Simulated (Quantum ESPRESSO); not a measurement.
# Infrared spectrum of RbBr from first principles

RbBr (space group Pm3̄m, No. 221); a = 3.966 Å. Zone-centre modes computed with LDA in Quantum ESPRESSO (a plane-wave cutoff of 1034 eV and 6 × 6 × 6 k-points), at the computed lattice constants. Each line is drawn with a width of 4 cm⁻¹, chosen for the plot; the lines are those of transverse modes, and the longitudinal ones of polar modes lie higher.

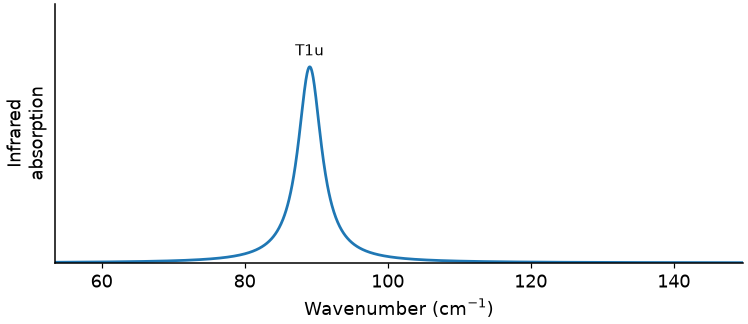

With two atoms in the primitive cell there are 3 optical modes. The two transverse ones lie at 89.1 cm⁻¹; the longitudinal one is lifted by its electric field.

This is not the usual form of RbBr, which has the space group Fm3̄m.

Wall times in the study that this comes from, which may hold more runs than are used here (LDA, RbBr, 2 atoms, k-mesh 6×6×6, cutoff 76 Ry), on shared hosts:

| program | run | hardware | wall time |
| --- | --- | --- | --- |
| Quantum ESPRESSO's pw.x | SCF | 4 MPI ranks of Arm Neoverse V1 | 8 s |
| Quantum ESPRESSO's ph.x | phonons by linear response | 4 MPI ranks of Arm Neoverse V1 | 2.4 min |
| Quantum ESPRESSO's dynmat.x | zone-centre modes, IR and Raman | 1 thread of Arm Neoverse V1 | 0.46 s |

Each time is that of one step. Some steps read the files of earlier runs, which need not all be listed here.

[This study's Quantum ESPRESSO runs used version 7.5.]
